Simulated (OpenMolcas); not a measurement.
**Multiconfigurational calculation for Fe³⁺**

System: Fe³⁺, among 6 point charges of −2 e at 1.77 Å, octahedron (Oh), whose field is part of the energies.
Method: state-averaged SS-CASPT2, IPEA shift 0.25, imaginary shift 0.1 hartree, closed shells 3s 3p correlated, active space 5 electrons in the shell 3d, basis ANO-RCC-VDZP, DKH2 scalar Hamiltonian, spin-orbit coupling by RASSI with atomic mean-field integrals (OpenMolcas).

### Key numbers

```
                                 quantity                                                     value
                                  outcome  converged; degenerate states are split by up to 467 cm⁻¹
      energy of the lowest spin-free term                                       −1280.51474 hartree
    energy of the lowest spin-orbit level                                       −1280.51488 hartree
                CASPT2 correlation energy                                           −0.2671 hartree
largest spread among components of a term                                                466.8 cm⁻¹
                  lowest reference weight                                                     0.947
                                 hardware                                 1 CPU thread, shared host
                                wall time                                                     5.8 s
```

### Remarks

The components of ⁴T1, which symmetry makes degenerate, are split by 467 cm⁻¹ in CASPT2, and those of 7 more by over 50 cm⁻¹. This is an artefact; the levels of such states rest on averages and are uncertain by about as much. Limits: point charges lack covalency, field too small at true ligand charges; small active space favours high spin, ground spin may be wrong.

### Input
```
&GATEWAY
Coord
1

Fe 0.0 0.0 0.0
Basis=ANO-RCC-VDZP
Group=XYZ
NoMove
AngMom=0.0 0.0 0.0
AMFI
XField
3 Angstrom 0
1.770000 0.000000 0.000000 -2.000000
0.000000 1.770000 0.000000 -2.000000
0.000000 0.000000 1.770000 -2.000000
&SEWARD
&RASSCF
FileOrb=start.orb
Symmetry=1
Spin=6
nActEl=5 0 0
Inactive=3 6
Ras2=5 0
CIRoot=1 1 1
SDav=1
CIMx=300
Iter=120 100
PrWF=0.3
OrbListing=Nothing
MaxOrb=0
>>> COPY $Project.JobIph JOB001
&RASSCF
FileOrb=start.orb
Symmetry=1
Spin=4
nActEl=5 0 0
Inactive=3 6
Ras2=5 0
CIRoot=24 24 1
SDav=24
CIMx=300
Iter=120 100
PrWF=0.3
OrbListing=Nothing
MaxOrb=0
>>> COPY $Project.JobIph JOB002
&RASSCF
FileOrb=start.orb
Symmetry=1
Spin=2
nActEl=5 0 0
Inactive=3 6
Ras2=5 0
CIRoot=75 75 1
SDav=75
CIMx=300
Iter=120 100
PrWF=0.3
OrbListing=Nothing
MaxOrb=0
>>> COPY $Project.JobIph JOB003
&RASSI
NrOfJobIphs=3 1 24 75
1
1 2 3 4 5 6 7 8 9 10 11 12 13 14 15 16 17 18 19 20 21 22 23 24
1 2 3 4 5 6 7 8 9 10 11 12 13 14 15 16 17 18 19 20 21 22 23 24 25 26 27
28 29 30 31 32 33 34 35 36 37 38 39 40 41 42 43 44 45 46 47 48 49 50 51
52 53 54 55 56 57 58 59 60 61 62 63 64 65 66 67 68 69 70 71 72 73 74 75
IphNames
JOB001
JOB002
JOB003
EJob
SpinOrbit
DIPRint=1.0
SOCoupling=1000.0
Subsets=2
Property=9
'ANGMOM' 1 'ANGMOM' 2 'ANGMOM' 3 'MLTPL  1' 1 'MLTPL  1' 2 'MLTPL  1' 3
'AMFI' 1 'AMFI' 2 'AMFI' 3
SOProperty=3
'ANGMOM' 1 'ANGMOM' 2 'ANGMOM' 3
>>> COPY JOB001 $Project.JobIph
&CASPT2
Multistate=1 1
Frozen=2 3
IPEA=0.25
Imaginary=0.1
MaxIter=60
WThr=0.0 0.3 0.05
PrWF=0.5
NoMix
>>> COPY JOB002 $Project.JobIph
&CASPT2
Multistate=24 1 2 3 4 5 6 7 8 9 10 11 12 13 14 15 16 17 18 19 20 21 22
23 24
NoMult
Frozen=2 3
IPEA=0.25
Imaginary=0.1
MaxIter=60
WThr=0.0 0.3 0.05
PrWF=0.5
NoMix
>>> COPY JOB003 $Project.JobIph
&CASPT2
Multistate=75 1 2 3 4 5 6 7 8 9 10 11 12 13 14 15 16 17 18 19 20 21 22
23 24 25 26 27 28 29 30 31 32 33 34 35 36 37 38 39 40 41 42 43 44 45 46
47 48 49 50 51 52 53 54 55 56 57 58 59 60 61 62 63 64 65 66 67 68 69 70
71 72 73 74 75
NoMult
Frozen=2 3
IPEA=0.25
Imaginary=0.1
MaxIter=60
WThr=0.0 0.3 0.05
PrWF=0.5
NoMix
```

The file start.orb holds starting orbitals from an earlier step. A driver script formed the levels outside the program, from RASSI's spin-orbit matrix and the CASPT2 energies (for multi-state variants, the effective Hamiltonian), averaged over the components of each term or state. The log and the time are those of the CASPT2 step.

Run as:
```bash
OMP_NUM_THREADS=1 MOLCAS_MEM=1689 MOLCAS_PROJECT=a pymolcas a.inp > a.log  # once for each step of the input, in one work folder
```

### Output (extracts)
```
--- CASPT2 ---
Orbital specifications:
      -----------------------

      Symmetry species                           1   2
                                                ag  au
      Frozen orbitals                            2   3
      Inactive orbitals                          1   3
      Active orbitals                            5   0
      Secondary orbitals                         7  13
      Deleted orbitals                           0   0
      Number of basis functions                 15  19
Type of calculation                        SS-CASPT2
      Fock operator                              state-specific
      IPEA shift                                 0.25
      Real shift                                 0.00
      Imaginary shift                            0.10
      The input orbitals will be transformed to quasi-canonical
Reference energy:       -1280.2476018451
      E2 (Non-variational):      -0.2670551364
      Shift correction:          -0.0000831802
      E2 (Variational):          -0.2671383166
      Total energy:           -1280.5147401617
      Residual norm:              0.0000000944
      Reference weight:           0.95952
      Contributions to the CASPT2 correlation energy
      Active & Virtual Only:         -0.0537376407
      One Inactive Excited:          -0.1369522332
      Two Inactive Excited:          -0.0763652625
::    CASPT2 Root  1     Total energy:  -1280.51474016
--- CASPT2 ---
Orbital specifications:
      -----------------------

      Symmetry species                           1   2
                                                ag  au
      Frozen orbitals                            2   3
      Inactive orbitals                          1   3
      Active orbitals                            5   0
      Secondary orbitals                         7  13
      Deleted orbitals                           0   0
      Number of basis functions                 15  19
Type of calculation                        SS-CASPT2
      Fock operator                              state-specific
      IPEA shift                                 0.25
      Real shift                                 0.00
      Imaginary shift                            0.10
      The input orbitals will be transformed to quasi-canonical
Reference energy:       -1280.0939760716
      E2 (Non-variational):      -0.2823266676
      Shift correction:          -0.0001010544
      E2 (Variational):          -0.2824277220
      Total energy:           -1280.3764037936
      Residual norm:              0.0000000718
      Reference weight:           0.95574
      Contributions to the CASPT2 correlation energy
      Active & Virtual Only:         -0.0613750460
      One Inactive Excited:          -0.1407217538
      Two Inactive Excited:          -0.0802298678
Reference energy:       -1280.0939760716
      E2 (Non-variational):      -0.2823686503
      Shift correction:          -0.0001011219
      E2 (Variational):          -0.2824697723
      Total energy:           -1280.3764458439
      Residual norm:              0.0000000714
      Reference weight:           0.95573
      Contributions to the CASPT2 correlation energy
      Active & Virtual Only:         -0.0613841554
      One Inactive Excited:          -0.1407448827
      Two Inactive Excited:          -0.0802396122
::    CASPT2 Root  1     Total energy:  -1280.37640379
::    CASPT2 Root  2     Total energy:  -1280.37644584
::    CASPT2 Root  3     Total energy:  -1280.37431892
::    CASPT2 Root  4     Total energy:  -1280.36335416
::    CASPT2 Root  5     Total energy:  -1280.36332691
::    CASPT2 Root  6     Total energy:  -1280.36333648
::    CASPT2 Root  7     Total energy:  -1280.35815029
::    CASPT2 Root  8     Total energy:  -1280.35817865
::    CASPT2 Root  9     Total energy:  -1280.35632162
::    CASPT2 Root 10     Total energy:  -1280.33428929
::    CASPT2 Root 11     Total energy:  -1280.33428195
::    CASPT2 Root 12     Total energy:  -1280.33420620
::    CASPT2 Root 13     Total energy:  -1280.31731965
::    CASPT2 Root 14     Total energy:  -1280.31768489
::    CASPT2 Root 15     Total energy:  -1280.31768861
::    CASPT2 Root 16     Total energy:  -1280.32526324
::    CASPT2 Root 17     Total energy:  -1280.32525999
::    CASPT2 Root 18     Total energy:  -1280.26015800
::    CASPT2 Root 19     Total energy:  -1280.26061922
::    CASPT2 Root 20     Total energy:  -1280.26046987
::    CASPT2 Root 21     Total energy:  -1280.25153196
::    CASPT2 Root 22     Total energy:  -1280.24288144
::    CASPT2 Root 23     Total energy:  -1280.24283229
::    CASPT2 Root 24     Total energy:  -1280.24286134
--- CASPT2 ---
Orbital specifications:
      -----------------------

      Symmetry species                           1   2
                                                ag  au
      Frozen orbitals                            2   3
      Inactive orbitals                          1   3
      Active orbitals                            5   0
      Secondary orbitals                         7  13
      Deleted orbitals                           0   0
      Number of basis functions                 15  19
Type of calculation                        SS-CASPT2
      Fock operator                              state-specific
      IPEA shift                                 0.25
      Real shift                                 0.00
      Imaginary shift                            0.10
      The input orbitals will be transformed to quasi-canonical
Reference energy:       -1280.0296477645
      E2 (Non-variational):      -0.2824980324
      Shift correction:          -0.0001016157
      E2 (Variational):          -0.2825996481
      Total energy:           -1280.3122474126
      Residual norm:              0.0000001994
      Reference weight:           0.95610
      Contributions to the CASPT2 correlation energy
      Active & Virtual Only:         -0.0611505315
      One Inactive Excited:          -0.1450505094
      Two Inactive Excited:          -0.0762969915
Reference energy:       -1280.0296477645
      E2 (Non-variational):      -0.2827381143
      Shift correction:          -0.0001022507
      E2 (Variational):          -0.2828403650
      Total energy:           -1280.3124881295
      Residual norm:              0.0000002579
      Reference weight:           0.95599
      Contributions to the CASPT2 correlation energy
      Active & Virtual Only:         -0.0612757797
      One Inactive Excited:          -0.1451219755
      Two Inactive Excited:          -0.0763403592
::    CASPT2 Root  1     Total energy:  -1280.31224741
::    CASPT2 Root  2     Total energy:  -1280.31248813
::    CASPT2 Root  3     Total energy:  -1280.31273195
::    CASPT2 Root  4     Total energy:  -1280.30440055
::    CASPT2 Root  5     Total energy:  -1280.29817168
::    CASPT2 Root  6     Total energy:  -1280.29815929
::    CASPT2 Root  7     Total energy:  -1280.29817508
::    CASPT2 Root  8     Total energy:  -1280.29804225
::    CASPT2 Root  9     Total energy:  -1280.29800006
::    CASPT2 Root 10     Total energy:  -1280.29811623
::    CASPT2 Root 11     Total energy:  -1280.29216750
::    CASPT2 Root 12     Total energy:  -1280.29216733
::    CASPT2 Root 13     Total energy:  -1280.28469966
::    CASPT2 Root 14     Total energy:  -1280.28313523
::    CASPT2 Root 15     Total energy:  -1280.28320486
::    CASPT2 Root 16     Total energy:  -1280.28304049
::    CASPT2 Root 17     Total energy:  -1280.28148609
::    CASPT2 Root 18     Total energy:  -1280.28150349
::    CASPT2 Root 19     Total energy:  -1280.27157679
::    CASPT2 Root 20     Total energy:  -1280.27149188
::    CASPT2 Root 21     Total energy:  -1280.27160413
::    CASPT2 Root 22     Total energy:  -1280.25706292
::    CASPT2 Root 23     Total energy:  -1280.25753671
::    CASPT2 Root 24     Total energy:  -1280.25751495
::    CASPT2 Root 25     Total energy:  -1280.24804373
::    CASPT2 Root 26     Total energy:  -1280.24592938
::    CASPT2 Root 27     Total energy:  -1280.24593899
::    CASPT2 Root 28     Total energy:  -1280.24625025
::    CASPT2 Root 29     Total energy:  -1280.24248904
::    CASPT2 Root 30     Total energy:  -1280.24246393
```

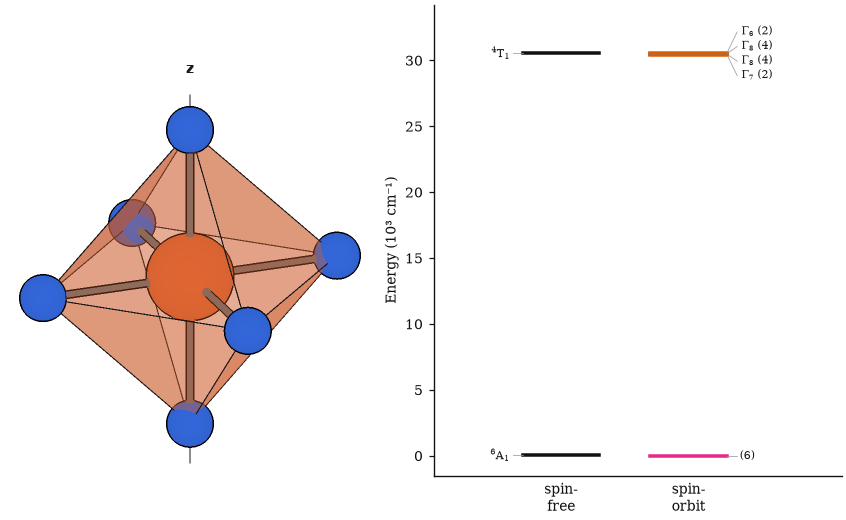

Fig. 1: Fe³⁺ (3d⁵) among 6 point charges of −2 e at 1.77 Å, arranged as: octahedron (Oh), with its levels. Labels give the representation in O, Td, D4 or D3 as the site allows (double group for half-integer spin) where it could be assigned and, in brackets, the degeneracy; spin-free states, where drawn, share the zero of the spin-orbit levels. The ground level is 6-fold degenerate, 100 % from states of spin multiplicity 6. The next level lies at 30,400 cm⁻¹ (Γ₇). The lowest spin-free state is ⁶A₁, from the free-ion S term.

Cost: the OpenMolcas run behind this needed 5.8 s of wall time on one thread (processor not recorded).
